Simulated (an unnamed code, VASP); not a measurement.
# EuS: VASP beside the unnamed code

One calculation is typed for both programs; each brings its own data sets and cutoff. How far apart do they land? The cell comes out of the VASP series on this material, whose earlier steps may have relaxed, scaled or displaced it; both programs get it as it stands.

Method: plane waves, with VASP 6.6.1 beside it; relaxation of cell and atoms at LDA, in the unnamed code.

## Step 1: The starting structure

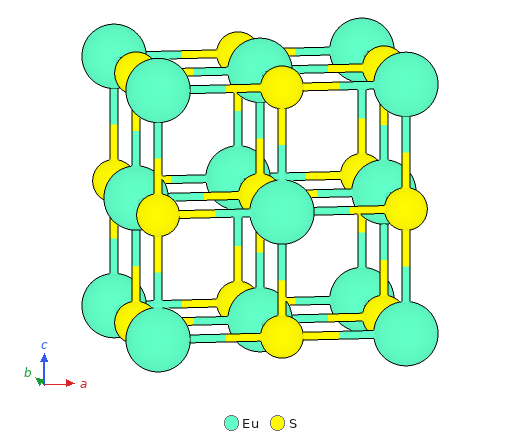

Start, viewed slightly off an axis; europium green, sulfur yellow. This picture shows the conventional cell, with its axes. Some periodic images of atoms are drawn too.

As a file:

```cif
data_structure
_symmetry_space_group_name_H-M 'P 1'
_symmetry_Int_Tables_number 1
_cell_length_a 4.0001
_cell_length_b 4.0001
_cell_length_c 4.0001
_cell_angle_alpha 60.000
_cell_angle_beta 60.000
_cell_angle_gamma 60.000
_cell_volume 45.26
loop_
_atom_site_label
_atom_site_type_symbol
_atom_site_fract_x
_atom_site_fract_y
_atom_site_fract_z
_atom_site_occupancy
Eu1 Eu 0.00000 0.00000 0.00000 1
S2 S 0.50000 0.50000 0.50000 1
```

## Step 2: VASP: relaxation of cell and atoms, LDA

The relaxed volume is the usual yardstick between codes: its relative difference is about their pressure difference at one cell divided by the bulk modulus.

Lines of VASP's logs that name or quote its potential files are left out.

Contents of INCAR:

```
SYSTEM = EuS
PREC = Accurate
ENCUT = 450
EDIFF = 1E-06
NELM = 150
ISMEAR = 0
SIGMA = 0.03
LREAL = .FALSE.
ALGO = Normal
GGA = CA
NBANDS = 23
ISPIN = 2
MAGMOM = 7 0
LASPH = .TRUE.
LMAXMIX = 6
AMIX = 0.2
BMIX = 1E-04
AMIX_MAG = 0.8
BMIX_MAG = 1E-04
LORBIT = 11
LWAVE = .FALSE.
LCHARG = .FALSE.
KPAR = 4
IBRION = 2
NSW = 50
ISIF = 3
EDIFFG = -0.006
```

Contents of POSCAR:

```
EuS
1.0
    0.0000000000      2.8284891901      2.8284891901
    2.8284891901      0.0000000000      2.8284891901
    2.8284891901      2.8284891901      0.0000000000
Eu S
1 1
Direct
    0.0000000000      0.0000000000      0.0000000000
    0.5000000000      0.5000000000      0.5000000000
```

Contents of KPOINTS:

```
Automatic mesh
0
Gamma
6 6 6
0 0 0
```

The projector-augmented-wave data sets are Eu and S (PBE family, release 64).

Started as:

```bash
$ mpirun -np 4 vasp_std
```

Numbers of over 12 decimals in the logs are rounded to 6 here.

The log of the run:

```text
[banner, memory and clock lines left out]
running    4 mpi-ranks, on    1 nodes
 distrk:  each k-point on    1 cores,    4 groups
 distr:  one band on    1 cores,    1 groups

 POSCAR found type information on POSCAR EuS
 POSCAR found :  2 types and       2 ions
|                                                                             |
|               ----> ADVICE to this user running VASP <----                  |
|                                                                             |
|     You enforced a specific xc type in the INCAR file but a different       |
|     [... a line on the potential file left out ...]
|     I HOPE YOU KNOW WHAT YOU ARE DOING!                                     |
|                                                                             |

 LDA part: xc-table for (Slater(with rela. corr.)+CA(PZ))
 , standard interpolation
 POSCAR, INCAR and KPOINTS ok, starting setup
 FFT: planning ... GRIDC
 FFT: planning ... GRID_SOFT
 FFT: planning ... GRID
 WAVECAR not read
 entering main loop
       N       E                     dE             d eps       ncg     rms          rms(c)
DAV:   1     0.122271368673E+03    0.12227E+03   -0.80030E+03  2133   0.386E+03
DAV:   2    -0.180652302731E+01   -0.12408E+03   -0.11095E+03  2059   0.360E+02
DAV:   3    -0.167060946064E+02   -0.14900E+02   -0.14614E+02  2096   0.899E+01
DAV:   4    -0.186570079092E+02   -0.19509E+01   -0.19284E+01  2832   0.201E+01
DAV:   5    -0.187183209050E+02   -0.61313E-01   -0.61256E-01  2190   0.495E+00    0.336E+01
DAV:   6    -0.207627354247E+02   -0.20444E+01   -0.11667E+00  2071   0.174E+01    0.223E+01
DAV:   7    -0.207525914940E+02    0.10144E-01   -0.88625E-01  2115   0.145E+01    0.158E+01
DAV:   8    -0.207438259161E+02    0.87656E-02   -0.19428E-01  2332   0.696E+00    0.127E+01
DAV:   9    -0.207730806606E+02   -0.29255E-01   -0.33807E-01  2221   0.804E+00    0.309E+00
DAV:  10    -0.207395624810E+02    0.33518E-01   -0.23185E-01  1872   0.726E+00    0.919E-01
DAV:  11    -0.207347634165E+02    0.47991E-02   -0.12106E-02  2685   0.144E+00    0.561E-01
DAV:  12    -0.207342876234E+02    0.47579E-03   -0.34403E-03  2568   0.727E-01    0.376E-01
DAV:  13    -0.207342452200E+02    0.42403E-04   -0.69321E-04  2859   0.329E-01    0.168E-01
DAV:  14    -0.207342553823E+02   -0.10162E-04   -0.96812E-05  2768   0.630E-02    0.914E-02
DAV:  15    -0.207342587728E+02   -0.33905E-05   -0.43512E-05  2236   0.972E-02    0.728E-02
DAV:  16    -0.207342652276E+02   -0.64548E-05   -0.23338E-05  2092   0.734E-02    0.577E-02
DAV:  17    -0.207342548489E+02    0.10379E-04   -0.55798E-05  2024   0.112E-01    0.273E-02
DAV:  18    -0.207342542487E+02    0.60021E-06   -0.74554E-06  2110   0.370E-02
   1 F= -.20734254E+02 E0= -.20733739E+02  d E =-.207343E+02  mag=     6.9168
[...]
2 F= -.20734317E+02 E0= -.20733800E+02  d E =-.625964E-04  mag=     6.9175
[...]
3 F= -.20734344E+02 E0= -.20733827E+02  d E =-.893254E-04  mag=     6.9167
 curvature:  -0.33 expect dE=-0.611E-04 dE for cont linesearch -0.611E-04
 ZBRENT: interpolating
 opt :   0.3541  next Energy=   -20.734376 (dE=-0.122E-03)
 bond charge predicted
       N       E                     dE             d eps       ncg     rms          rms(c)
DAV:   1    -0.207355319786E+02   -0.11876E-02   -0.10159E-02  1932   0.124E+00    0.454E-01
DAV:   2    -0.207343183023E+02    0.12137E-02   -0.87117E-03  1817   0.152E+00    0.229E-01
DAV:   3    -0.207343514306E+02   -0.33128E-04   -0.12517E-04  2574   0.126E-01    0.121E-01
DAV:   4    -0.207343345342E+02    0.16896E-04   -0.58798E-05  2606   0.104E-01    0.476E-02
DAV:   5    -0.207343257693E+02    0.87649E-05   -0.31013E-05  2379   0.324E-02    0.405E-02
DAV:   6    -0.207343242544E+02    0.15149E-05   -0.40296E-06  2307   0.143E-02    0.385E-02
DAV:   7    -0.207343240452E+02    0.20921E-06   -0.64596E-07  1095   0.769E-03
   4 F= -.20734324E+02 E0= -.20733808E+02  d E =-.697965E-04  mag=     6.9167
 curvature:  -0.18 expect dE=-0.410E-07 dE for cont linesearch -0.410E-07
 trial: gam=-0.02775 g(F)=  0.285E-60 g(S)=  0.232E-06 ort = 0.811E-05 (trialstep = 0.871E+00)
 search vector abs. value=  0.289E-09
 reached required accuracy - stopping structural energy minimisation
```

From OUTCAR (step 2):

```text
ion  position               nearest neighbor table
   1  0.000  0.000  0.000-   2 2.83   2 2.83   2 2.83   2 2.83   2 2.83   2 2.83
   2  0.500  0.500  0.500-   1 2.83   1 2.83   1 2.83   1 2.83   1 2.83   1 2.83

  LATTYP: Found a face centered cubic cell.
 ALAT       =     5.6569783802

 Subroutine GETGRP returns: Found 48 space group operations
 (whereof 48 operations were pure point group operations)

The static configuration has the point symmetry O_h .

 Found     16 irreducible k-points:

   k-points           NKPTS =     16   k-points in BZ     NKDIM =     16   number of bands    NBANDS=     23

   dimension x,y,z NGX =    28 NGY =   28 NGZ =   28
   dimension x,y,z NGXF=    56 NGYF=   56 NGZF=   56

   ENCUT  =  450.0 eV  33.07 Ry    5.75 a.u.   6.92  6.92  6.92*2*pi/ulx,y,z

   NELECT =      23.0000    total number of electrons

 k-points in reciprocal lattice and weights: Automatic mesh
   0.00000000  0.00000000  0.00000000       0.005
   0.16666667  0.00000000  0.00000000       0.037
   0.33333333  0.00000000  0.00000000       0.037
   0.50000000  0.00000000  0.00000000       0.019
   0.16666667  0.16666667  0.00000000       0.028
   0.33333333  0.16666667  0.00000000       0.111
   0.50000000  0.16666667  0.00000000       0.111
  -0.33333333  0.16666667  0.00000000       0.111
  -0.16666667  0.16666667  0.00000000       0.056
[...]
-0.33333333  0.33333333  0.16666667       0.111
  -0.33333333  0.50000000  0.16666667       0.056

 average (electrostatic) potential at core
       1 -37.6670       2 -86.8478

 E-fermi :   4.9631

 spin component 1
 k-point     1 :       0.0000    0.0000    0.0000
  band No.  band energies     occupation
    ...
      8       2.1364      1.00000
      9       4.4857      1.00000
     10       4.7087      1.00000
     11       4.7087      1.00000
     12       4.7087      1.00000
     13       5.1862      0.00000
     14       5.1862      0.00000
     15       5.1862      0.00000
     16       5.8411      0.00000
     17       5.8411      0.00000
    ...

 k-point     2 :       0.1667    0.0000    0.0000
  band No.  band energies     occupation
    ...
     11       4.6320      1.00000
     12       4.7102      1.00000
     13       4.8080      1.00000
     14       4.8512      1.00000
     15       4.8512      1.00000
     16       6.2626      0.00000
     17       6.4613      0.00000
     18       6.4613      0.00000
     19       8.0616      0.00000
     20       8.1370      0.00000
    ...

 k-point     3 :       0.3333    0.0000    0.0000
  band No.  band energies     occupation
    ...
     11       4.5490      1.00000
     12       4.6735      1.00000
     13       4.6735      1.00000
     14       4.7001      1.00000
     15       4.7133      1.00000
     16       7.0563      0.00000
     17       7.8591      0.00000
     18       7.8591      0.00000
     19       9.6969      0.00000
     20      10.5523      0.00000
    ...

 k-point     4 :       0.5000    0.0000    0.0000
  band No.  band energies     occupation
    ...
     11       4.5222      1.00000
     12       4.6359      1.00000
     13       4.6359      1.00000
     14       4.6943      1.00000
     15       4.7148      1.00000
     16       8.4347      0.00000
     17       8.6799      0.00000
     18       9.0213      0.00000
     19       9.0213      0.00000
     20      12.3257      0.00000
    ...

 k-point     5 :       0.1667    0.1667    0.0000
  band No.  band energies     occupation
    ...
      9       4.4041      1.00000
     10       4.6320      1.00000
     11       4.6320      1.00000
     12       4.6649      1.00000
     13       4.7499      1.00000
     14       4.9752      0.28309
     15       4.9752      0.28309
     16       5.2581      0.00000
     17       7.1721      0.00000
     18       7.2373      0.00000
    ...

 k-point     6 :       0.3333    0.1667    0.0000
  band No.  band energies     occupation
    ...
     11       4.5824      1.00000
     12       4.6488      1.00000
     13       4.6577      1.00000
     14       4.7328      1.00000
     15       4.8130      1.00000
     16       5.6525      0.00000
     17       8.2137      0.00000
     18       8.2263      0.00000
     19       8.8796      0.00000
     20       8.8895      0.00000
    ...

  Total       -0.0017894     -0.0017894     -0.0017894     -0.0000000      0.0000000     -0.0000000
  in kB       -0.0634501     -0.0634501     -0.0634501     -0.0000000      0.0000000     -0.0000000
  external PRESSURE =      -0.0634501 kB  Pullay stress =       0.0000000 kB

  energy-cutoff  :      450.00
  volume of cell :       45.19
      direct lattice vectors                 reciprocal lattice vectors
     0.000000000  2.826975917  2.826975917    -0.176867442  0.176867442  0.176867442
     2.826975917  0.000000000  2.826975917     0.176867442 -0.176867442  0.176867442
     2.826975917  2.826975917 -0.000000000     0.176867442  0.176867442 -0.176867442

 POSITION                                       TOTAL-FORCE (eV/Angst)
 -----------------------------------------------------------------------------------
      0.00000      0.00000      0.00000        -0.000000      0.000000     -0.000000
      2.82698      2.82698      2.82698         0.000000     -0.000000      0.000000
 -----------------------------------------------------------------------------------
    total drift:                               -0.000000      0.000000      0.000000

  FREE ENERGIE OF THE ION-ELECTRON SYSTEM (eV)
  ---------------------------------------------------
  free  energy   TOTEN  =       -20.7343240452 eV

  energy  without entropy=      -20.7332923039  energy(sigma->0) =      -20.73380817

 reached required accuracy - stopping structural energy minimisation

 total charge
# of ion       s       p       d       f       tot
--------------------------------------------------
    1        2.028   5.707   0.439   6.574  14.748
    2        1.311   2.437   0.000   0.000   3.747
--------------------------------------------------
tot          3.339   8.143   0.439   6.574  18.495

 magnetization (x)
# of ion       s       p       d       f       tot
--------------------------------------------------
    1       -0.009  -0.084   0.111   6.523   6.541
    2       -0.007  -0.055   0.000   0.000  -0.062
--------------------------------------------------
tot         -0.016  -0.139   0.111   6.523   6.479

[... 6 further parts left out ...]
```

CONTCAR:

```
EuS
   1.00000000000000
     0.0000000000000000    2.8269759170856847    2.8269759170856847
     2.8269759170856847    0.0000000000000000    2.8269759170856847
     2.8269759170856847    2.8269759170856847   -0.0000000000000000
  Eu              S
     1     1
Direct
     0.0000000000000000    0.0000000000000000    0.0000000000000000
     0.5000000000000000    0.5000000000000000    0.5000000000000000
```

(Part 1 of 2 ends here.)

[Lines on the potential files, build, host, timing and source positions are cut from VASP's logs without a mark.]

[Logs are printed without paths, hosts, clocks, repeated set-up lines and the standing remarks that a program may print on its own settings, such as how far it seeks lower states.]

[Hosts, paths, dates, database ids (printed as entryN), source tags and the programs' standing remarks are cut or masked in the printed files.]
